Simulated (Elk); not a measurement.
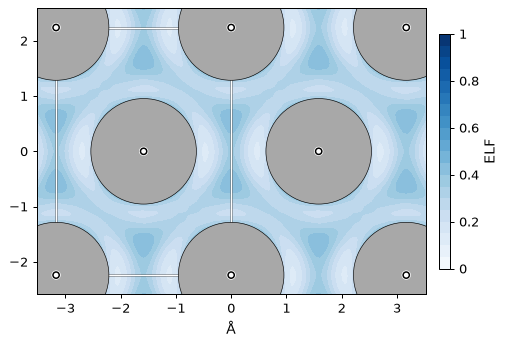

Figure 1: Mo. ELF on the (11̄0) plane of the conventional cell. Circles mark the nuclei in the plane (Mo). Grey discs cover the atomic cores.

Space group Im-3m; a structure from a database of computed crystals, not necessarily the ambient phase.

The calculation used Kohn-Sham DFT of a periodic cell, PBEsol, APW+lo converged (Elk).

```yaml
crystal:
  lattice:
    - [3.16762, 0.00000, 0.00000]
    - [0.00000, 3.16762, 0.00000]
    - [0.00000, 0.00000, 3.16762]
  atoms:
    - { symbol: Mo, position: [0.00000, 0.00000, 0.00000] }
    - { symbol: Mo, position: [0.50000, 0.50000, 0.50000] }
```

Q: What does the map show?

A:
- The plane passes through Mo nuclei.
- Mo–Mo (2.74 Å): the ELF is about 0.30 at the midpoint: no shared electron pair shows on this line.

Run time: the PBEsol single point behind this took 29 s on 4 threads of Intel Xeon at 2.5 GHz (Skylake/Cascade Lake). The command was `OMP_NUM_THREADS=4 elk`. The host was shared with other jobs, which can slow a run.
